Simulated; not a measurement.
Run report: PtPb, geometry relaxation (part 1 of 3)

PtPb (P6₃/mmc, 4 atoms in the cell), computed with DFT r2SCAN, scalar-relativistic, plane waves, PAW, no spin polarisation.

The structure derives from an entry of the Crystallography Open Database. Figures and captions count atoms from 1; the log counts them from 0 in places.

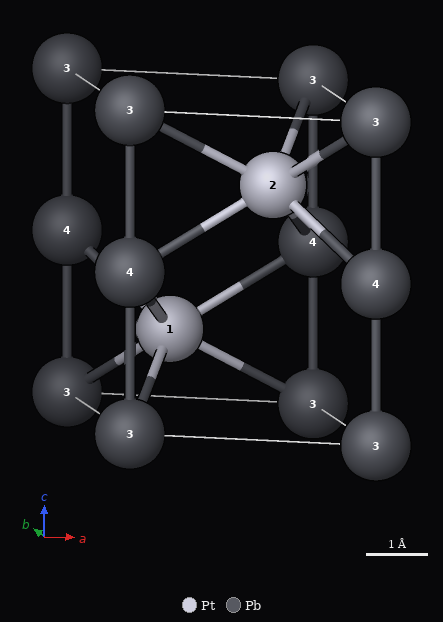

Fig. 1: The starting structure (ball-and-stick view of the cell of the calculation, seen slightly off an axis; atoms are numbered from 1 in the order of the input). An atom can appear more than once, as a periodic image. Near neighbours in the periodic cell (some may lie outside the picture): Pt has 6 Pb at 2.81 Å; Pb has 2 Pb at 2.73 Å and 6 Pt at 2.81 Å.

## Input
```yaml
crystal:
  lattice:
    - [4.2500008807, 0.0, 0.0]
    - [-2.1250004404, 3.6806087288, 0.0]
    - [0.0, 0.0, 5.456]
  atoms:
    - { symbol: Pt, position: [0.3333333333, 0.6666666667, 0.25] }
    - { symbol: Pt, position: [0.6666666667, 0.3333333333, 0.75] }
    - { symbol: Pb, position: [0.0, 0.0, 0.0] }
    - { symbol: Pb, position: [0.0, 0.0, 0.5] }
basis:
  ecutwfc: 500
kpoints:
  mp_grid: { grid: [6, 6, 4] }
hamiltonian:
  xc: r2scan
scf:
  occupations: { method: gaussian, width: 0.1 }
output:
  forces: true
  stress: true
  eigenvalues: true
relax:
  adjacent_minimum: "off"
  f_tol: 0.05
  max_steps: 80
  cell: { stress_tol: 0.5 }
```

Hardware: 1 thread of Arm Neoverse V2, 24 GiB of memory available, shared host.

Run as:
```bash
dft run input.yaml --threads 1 --pin off --max-ram 2560MiB --backend cpu --events-out ev --progress --plain --runs-dir out
```

## Output
```
Engine: dft, aarch64-unknown-linux-gnu
Pseudopotentials: kind: paw
Pseudopotential: Pt, paw, valence charge 18, recommended cutoff 500 eV (meta_gga), Pt.paw
Pseudopotential: Pb, paw, valence charge 14, recommended cutoff 500 eV (meta_gga), Pb.paw
Functional definition: r2SCAN
  parameter k0 = 0.174
  parameter k1 = 0.065
  parameter a1 = 4.9479
  exchange = r2scan_x(k0 = k0, k1 = k1, a1 = a1)
  correlation = r2scan_c
Crystal: 4 atoms, lattice volume = 85.346 Å³
Basis set: ecut = 500 eV, 2197 PW (Γ), exchange–correlation on 128×128×160 points (64 copies of the dense FFT grid, shifted against one another)
Bands: 39, of which v1, the nominal top of the filled ones, is band 32 counted from 1 (31 counted from 0)
Symmetry: 24 space group operations
Space group: P63/mmc (ITA 194), of the structure as read, at distance tolerance 4.4e-5 Å
k-points: 21 of 144
Non-local potential: Pt, projectors of the file, l = 0: 3, l = 1: 2, l = 2: 2, l = 3: 1
Non-local potential: Pb, projectors of the file, l = 0: 2, l = 1: 2, l = 2: 2, l = 3: 2
PAW form: soft (Blöchl's): semilocal exchange-correlation on the pseudo side does not see the compensation charge
PAW frozen core: Pt, regenerated for the run's functional (the file was generated under x = pbe(κ = 0.804, μ = 0.2195149727645171), c = pbe(β = 0.06672455060314922))
PAW frozen core: Pb, regenerated for the run's functional (the file was generated under x = pbe(κ = 0.804, μ = 0.2195149727645171), c = pbe(β = 0.06672455060314922))
PAW one-centre angular grid: Pt, 590 points (default); XC on 160 Gauss nodes
PAW one-centre angular grid: Pb, 590 points (default); XC on 160 Gauss nodes
Initial density: superposition of atomic densities (neutral atoms: chi_scale 0, normalization atom), corrected by the library's trained network
Initial wavefunctions: pseudopotential atomic-orbital guess
Functional: x = r2scan, c = r2scan; τ floored in thin density (d = 2e-4 eV/Å³)
SCF iter   1: F=—  HF=-48913.650841 eV  |F-HF|=—  |Δ(HF+E_count)|=         —  Δρ=1.32e-2  dr2=2.06e-1  dr2_τ=4.39e-2  ethr=1.77e-3  ⟨swp⟩=8.5  Hψ=3640  notcnv=0  defer=3
preconditioner: auto → LDOS  [insulator: Δε(μ)=0.167 eV  Ē_g=14.476 eV  σ=0.100 eV  W_gap=0.74  n_scr=22 (ndim 8)  ℏωp=27.8 eV  f_vac=0.013  D(μ)=1.67/eV (n_scr^D=8)  ε∞_Penn≈4.7  β→1.0]
SCF iter   2: F=—  HF=-48913.660625 eV  |F-HF|=—  |Δ(HF+E_count)|=   9.78e-3  Δρ=1.05e-2  dr2=9.71e-2  dr2_τ=2.68e-2  ethr=3.21e-4  ⟨swp⟩=3.0  Hψ=1808  notcnv=0  defer=34
SCF iter   3: F=—  HF=-48913.641482 eV  |F-HF|=—  |Δ(HF+E_count)|=   1.91e-2  Δρ=1.41e-3  dr2=2.89e-3  dr2_τ=2.13e-4  ethr=1.52e-4  ⟨swp⟩=3.0  Hψ=1608  notcnv=0  defer=34
SCF iter   4: F=—  HF=-48913.641275 eV  |F-HF|=—  |Δ(HF+E_count)|=   2.07e-4  Δρ=2.44e-4  dr2=3.73e-5  dr2_τ=4.71e-6  ethr=4.51e-6  ⟨swp⟩=2.1  Hψ=1025  notcnv=0  defer=34
SCF iter   5: F=—  HF=-48913.641293 eV  |F-HF|=—  |Δ(HF+E_count)|=   1.76e-5  Δρ=7.65e-5  dr2=4.93e-6  dr2_τ=5.87e-7  ethr=5.82e-8  ⟨swp⟩=2.2  Hψ=1294  notcnv=0  defer=34
SCF iter   6: F=—  HF=-48913.641293 eV  |F-HF|=—  |Δ(HF+E_count)|=   2.29e-7  Δρ=1.35e-5  dr2=1.44e-7  dr2_τ=1.41e-8  ethr=7.71e-9  ⟨swp⟩=2.0  Hψ=1289  notcnv=0  defer=34
SCF iter   7: F=-48913.641293 eV  HF=-48913.641293 eV  |F-HF|=1.99e-9  |Δ(HF+E_count)|=   4.11e-8  Δρ=1.71e-6  dr2=1.26e-9  dr2_τ=2.60e-10  ethr=1.56e-10  ⟨swp⟩=11.2  Hψ=3951  notcnv=0
SCF 1 converged in 7 iterations: F = -48913.641293 eV  dr2 = 1.26e-9
  greatest PAW one-centre occupation: 1.000 electrons in one spin orbital (limit 2), on the Pt atom at site 1 (counted from 0), in its partial waves of l = 0
relax step   1: F+E_penalty+E_count = -48913.64129280 eV  Δ(F+E_penalty+E_count) = +0.000e0 eV  max|allowed force component| = 1.735e-17 eV/Å  Δτ_max = 0.0000 Å  P = +12.881 GPa  Ω = 85.346 Å³  (7 SCF iters, dr2 threshold 1.00e-7 eV, accepted)
Crystal: 4 atoms, lattice volume = 90.251 Å³
Basis set: ecut = 500 eV, 2247 PW (Γ), exchange–correlation on 128×128×160 points (64 copies of the dense FFT grid, shifted against one another)
Initial density: handed on by an earlier stage of this run
Initial wavefunctions: those handed on with the density
iter 1 solved again at ethr=4.37e-5 eV; its pass at ethr=3.10e-3 eV (dr2=2.80e-2 eV) is discarded
SCF iter   1: F=—  HF=-48913.825093 eV  |F-HF|=—  |Δ(HF+E_count)|=         —  Δρ=5.24e-3  dr2=2.94e-2  dr2_τ=3.83e-1  ethr=4.37e-5  ⟨swp⟩=1.8  Hψ=4714  notcnv=0
preconditioner: auto → LDOS  [insulator: Δε(μ)=0.123 eV  Ē_g=13.996 eV  σ=0.100 eV  W_gap=0.61  n_scr=22 (ndim 8)  ℏωp=27.1 eV  f_vac=0.021  D(μ)=2.02/eV (n_scr^D=8)  ε∞_Penn≈4.7  β→1.0]
SCF iter   2: F=—  HF=-48914.285869 eV  |F-HF|=—  |Δ(HF+E_count)|=   4.61e-1  Δρ=6.11e-3  dr2=3.65e-2  dr2_τ=6.20e-3  ethr=4.37e-5  ⟨swp⟩=2.2  Hψ=1643  notcnv=0
SCF iter   3: F=—  HF=-48914.278356 eV  |F-HF|=—  |Δ(HF+E_count)|=   7.51e-3  Δρ=1.56e-3  dr2=1.82e-3  dr2_τ=9.52e-5  ethr=4.37e-5  ⟨swp⟩=2.1  Hψ=1186  notcnv=0
SCF iter   4: F=—  HF=-48914.278343 eV  |F-HF|=—  |Δ(HF+E_count)|=   1.24e-5  Δρ=2.49e-4  dr2=2.76e-5  dr2_τ=8.17e-6  ethr=2.85e-6  ⟨swp⟩=2.2  Hψ=1156  notcnv=0
SCF iter   5: F=—  HF=-48914.278372 eV  |F-HF|=—  |Δ(HF+E_count)|=   2.84e-5  Δρ=1.27e-4  dr2=1.69e-5  dr2_τ=1.15e-6  ethr=4.31e-8  ⟨swp⟩=2.3  Hψ=1469  notcnv=0
SCF iter   6: F=—  HF=-48914.278369 eV  |F-HF|=—  |Δ(HF+E_count)|=   2.46e-6  Δρ=5.39e-5  dr2=3.28e-6  dr2_τ=6.96e-8  ethr=2.64e-8  ⟨swp⟩=2.0  Hψ=909  notcnv=0
SCF iter   7: F=-48914.278368 eV  HF=-48914.278369 eV  |F-HF|=2.07e-7  |Δ(HF+E_count)|=   6.04e-7  Δρ=1.59e-5  dr2=2.83e-7  dr2_τ=7.10e-9  ethr=6.25e-10  ⟨swp⟩=7.9  Hψ=4121  notcnv=0
SCF 2 converged in 7 iterations: F = -48914.278368 eV  dr2 = 2.83e-7
relax step   2: F+E_penalty+E_count = -48914.27836847 eV  Δ(F+E_penalty+E_count) = -6.371e-1 eV  max|allowed force component| = 1.677e-17 eV/Å  Δτ_max = 0.0000 Å  P = +4.546 GPa  Ω = 90.251 Å³  energy of the carried Pulay correction = -8.406e-4 eV  (7 SCF iters, dr2 threshold 4.00e-7 eV, accepted)
Crystal: 4 atoms, lattice volume = 92.008 Å³
Basis set: ecut = 500 eV, 2331 PW (Γ), exchange–correlation on 128×128×160 points (64 copies of the dense FFT grid, shifted against one another)
iter 1 solved again at ethr=1.63e-5 eV; its pass at ethr=3.10e-3 eV (dr2=1.04e-2 eV) is discarded
SCF iter   1: F=—  HF=-48914.413142 eV  |F-HF|=—  |Δ(HF+E_count)|=         —  Δρ=3.33e-3  dr2=1.13e-2  dr2_τ=2.51e-1  ethr=1.63e-5  ⟨swp⟩=2.0  Hψ=4958  notcnv=0
preconditioner: auto → LDOS  [metal: Δε(μ)=0.020 eV  Ē_g=13.836 eV  σ=0.100 eV  W_gap=0.11  n_scr=22 (ndim 8)  ℏωp=26.8 eV  f_vac=0.016  D(μ)=3.09/eV (n_scr^D=22)  β→1.0]
SCF iter   2: F=—  HF=-48914.661250 eV  |F-HF|=—  |Δ(HF+E_count)|=   2.48e-1  Δρ=2.87e-3  dr2=5.92e-3  dr2_τ=6.63e-4  ethr=1.63e-5  ⟨swp⟩=2.8  Hψ=1692  notcnv=0
SCF iter   3: F=—  HF=-48914.660945 eV  |F-HF|=—  |Δ(HF+E_count)|=   3.05e-4  Δρ=1.06e-3  dr2=7.27e-4  dr2_τ=2.90e-5  ethr=9.24e-6  ⟨swp⟩=2.8  Hψ=1501  notcnv=0
SCF iter   4: F=—  HF=-48914.661269 eV  |F-HF|=—  |Δ(HF+E_count)|=   3.24e-4  Δρ=2.59e-4  dr2=5.13e-5  dr2_τ=1.77e-5  ethr=1.14e-6  ⟨swp⟩=2.0  Hψ=1262  notcnv=0
SCF iter   5: F=—  HF=-48914.661287 eV  |F-HF|=—  |Δ(HF+E_count)|=   1.75e-5  Δρ=1.68e-4  dr2=2.28e-5  dr2_τ=7.11e-7  ethr=8.01e-8  ⟨swp⟩=2.0  Hψ=1362  notcnv=0
SCF iter   6: F=—  HF=-48914.661285 eV  |F-HF|=—  |Δ(HF+E_count)|=   1.18e-6  Δρ=4.73e-5  dr2=2.18e-6  dr2_τ=3.89e-8  ethr=3.56e-8  ⟨swp⟩=2.2  Hψ=1271  notcnv=0
SCF iter   7: F=-48914.661285 eV  HF=-48914.661285 eV  |F-HF|=2.98e-9  |Δ(HF+E_count)|=   2.01e-7  Δρ=4.05e-6  dr2=1.11e-8  dr2_τ=1.90e-9  ethr=6.25e-10  ⟨swp⟩=8.0  Hψ=3832  notcnv=0
SCF 3 converged in 7 iterations: F = -48914.661285 eV  dr2 = 1.11e-8
relax step   3: F+E_penalty+E_count = -48914.66128522 eV  Δ(F+E_penalty+E_count) = -3.829e-1 eV  max|allowed force component| = 8.674e-18 eV/Å  Δτ_max = 0.0000 Å  P = +2.008 GPa  Ω = 92.008 Å³  energy of the carried Pulay correction = -1.118e-3 eV  (7 SCF iters, dr2 threshold 4.00e-7 eV, accepted)
Crystal: 4 atoms, lattice volume = 92.529 Å³
Basis set: ecut = 500 eV, 2369 PW (Γ), exchange–correlation on 128×128×160 points (64 copies of the dense FFT grid, shifted against one another)
iter 1 solved again at ethr=9.90e-6 eV; its pass at ethr=3.10e-3 eV (dr2=6.34e-3 eV) is discarded
SCF iter   1: F=—  HF=-48914.681031 eV  |F-HF|=—  |Δ(HF+E_count)|=         —  Δρ=2.66e-3  dr2=6.92e-3  dr2_τ=2.56e-1  ethr=9.90e-6  ⟨swp⟩=2.0  Hψ=5085  notcnv=0
preconditioner: auto → LDOS  [insulator: Δε(μ)=0.203 eV  Ē_g=13.775 eV  σ=0.100 eV  W_gap=0.52  n_scr=22 (ndim 8)  ℏωp=26.7 eV  f_vac=0.013  D(μ)=2.84/eV (n_scr^D=22)  ε∞_Penn≈4.8  β→1.0]
SCF iter   2: F=—  HF=-48914.925067 eV  |F-HF|=—  |Δ(HF+E_count)|=   2.44e-1  Δρ=2.33e-3  dr2=3.91e-3  dr2_τ=2.13e-4  ethr=9.90e-6  ⟨swp⟩=3.0  Hψ=1778  notcnv=0
SCF iter   3: F=—  HF=-48914.925284 eV  |F-HF|=—  |Δ(HF+E_count)|=   2.17e-4  Δρ=1.01e-3  dr2=7.13e-4  dr2_τ=2.29e-5  ethr=6.11e-6  ⟨swp⟩=1.8  Hψ=1358  notcnv=0
SCF iter   4: F=—  HF=-48914.925639 eV  |F-HF|=—  |Δ(HF+E_count)|=   3.55e-4  Δρ=2.37e-4  dr2=4.66e-5  dr2_τ=6.07e-6  ethr=1.11e-6  ⟨swp⟩=2.0  Hψ=1303  notcnv=0
SCF iter   5: F=—  HF=-48914.925644 eV  |F-HF|=—  |Δ(HF+E_count)|=   4.48e-6  Δρ=1.60e-4  dr2=1.73e-5  dr2_τ=5.54e-7  ethr=7.29e-8  ⟨swp⟩=2.0  Hψ=1286  notcnv=0
SCF iter   6: F=—  HF=-48914.925645 eV  |F-HF|=—  |Δ(HF+E_count)|=   1.12e-6  Δρ=2.61e-5  dr2=4.86e-7  dr2_τ=3.61e-8  ethr=2.71e-8  ⟨swp⟩=2.3  Hψ=1292  notcnv=0
SCF iter   7: F=-48914.925645 eV  HF=-48914.925645 eV  |F-HF|=1.67e-9  |Δ(HF+E_count)|=   1.24e-7  Δρ=3.90e-6  dr2=9.41e-9  dr2_τ=2.39e-9  ethr=6.25e-10  ⟨swp⟩=7.0  Hψ=3471  notcnv=0
the search or the solves at the SCF's close seem to have found levels that the self-consistency loop had missed (the run counts 1). By its estimate they hold under 1e-12 electrons; where the run keeps them, the occupations were computed again with them
SCF 4 converged in 7 iterations: F = -48914.925645 eV  dr2 = 9.41e-9
relax step   4: F+E_penalty+E_count = -48914.92564488 eV  Δ(F+E_penalty+E_count) = -2.644e-1 eV  max|allowed force component| = 1.561e-17 eV/Å  Δτ_max = 0.0000 Å  P = +1.053 GPa  Ω = 92.529 Å³  energy of the carried Pulay correction = -1.186e-3 eV  (7 SCF iters, dr2 threshold 4.00e-7 eV, accepted)
Crystal: 4 atoms, lattice volume = 92.423 Å³
Basis set: ecut = 500 eV, 2345 PW (Γ), exchange–correlation on 128×128×160 points (64 copies of the dense FFT grid, shifted against one another)
iter 1 solved again at ethr=7.51e-6 eV; its pass at ethr=3.10e-3 eV (dr2=4.81e-3 eV) is discarded
SCF iter   1: F=—  HF=-48914.866112 eV  |F-HF|=—  |Δ(HF+E_count)|=         —  Δρ=2.49e-3  dr2=5.07e-3  dr2_τ=2.53e-1  ethr=7.51e-6  ⟨swp⟩=2.1  Hψ=5047  notcnv=0
preconditioner: auto → Kerker (q_TF=auto, 2.566 Å⁻¹)  [metal: Δε(μ)=0.123 eV  Ē_g=13.704 eV  σ=0.100 eV  W_gap=0.50  n_scr=22 (ndim 8)  ℏωp=26.8 eV  f_vac=0.007  D(μ)=3.31/eV (n_scr^D=22)]
SCF iter   2: F=—  HF=-48915.111824 eV  |F-HF|=—  |Δ(HF+E_count)|=   2.46e-1  Δρ=2.16e-3  dr2=2.97e-3  dr2_τ=1.91e-4  ethr=7.51e-6  ⟨swp⟩=3.0  Hψ=1828  notcnv=0
SCF iter   3: F=—  HF=-48915.113077 eV  |F-HF|=—  |Δ(HF+E_count)|=   1.25e-3  Δρ=1.39e-3  dr2=1.48e-3  dr2_τ=5.53e-5  ethr=4.65e-6  ⟨swp⟩=1.3  Hψ=850  notcnv=0
SCF iter   4: F=—  HF=-48915.113686 eV  |F-HF|=—  |Δ(HF+E_count)|=   6.09e-4  Δρ=6.89e-4  dr2=4.48e-4  dr2_τ=3.20e-5  ethr=2.32e-6  ⟨swp⟩=2.0  Hψ=1073  notcnv=0
SCF iter   5: F=—  HF=-48915.113904 eV  |F-HF|=—  |Δ(HF+E_count)|=   2.18e-4  Δρ=2.75e-4  dr2=5.24e-5  dr2_τ=1.31e-6  ethr=7.00e-7  ⟨swp⟩=2.0  Hψ=1296  notcnv=0
SCF iter   6: F=—  HF=-48915.113911 eV  |F-HF|=—  |Δ(HF+E_count)|=   7.01e-6  Δρ=9.59e-5  dr2=7.88e-6  dr2_τ=2.21e-7  ethr=8.19e-8  ⟨swp⟩=2.0  Hψ=1084  notcnv=0
SCF iter   7: F=—  HF=-48915.113912 eV  |F-HF|=—  |Δ(HF+E_count)|=   3.47e-7  Δρ=5.94e-5  dr2=2.86e-6  dr2_τ=1.07e-7  ethr=1.23e-8  ⟨swp⟩=1.0  Hψ=817  notcnv=0
SCF iter   8: F=—  HF=-48915.113912 eV  |F-HF|=—  |Δ(HF+E_count)|=   5.60e-7  Δρ=3.10e-5  dr2=8.31e-7  dr2_τ=2.59e-8  ethr=4.46e-9  ⟨swp⟩=1.9  Hψ=995  notcnv=0
SCF iter   9: F=-48915.113912 eV  HF=-48915.113912 eV  |F-HF|=6.63e-9  |Δ(HF+E_count)|=   1.32e-7  Δρ=1.64e-5  dr2=2.41e-7  dr2_τ=6.94e-9  ethr=6.25e-10  ⟨swp⟩=5.7  Hψ=3107  notcnv=0
SCF 5 converged in 9 iterations: F = -48915.113912 eV  dr2 = 2.41e-7
relax step   5: F+E_penalty+E_count = -48915.11391228 eV  Δ(F+E_penalty+E_count) = -1.883e-1 eV  max|allowed force component| = 3.412e-17 eV/Å  Δτ_max = 0.0000 Å  P = +0.982 GPa  Ω = 92.423 Å³  energy of the carried Pulay correction = -1.150e-3 eV  (9 SCF iters, dr2 threshold 4.00e-7 eV, accepted)
```

Cost: the r2SCAN cell relaxation behind this (4 atoms in its input) took 1.9 min of wall time on one thread of Arm Neoverse V2. The machine was shared, so the time is rough. The program was a development build.
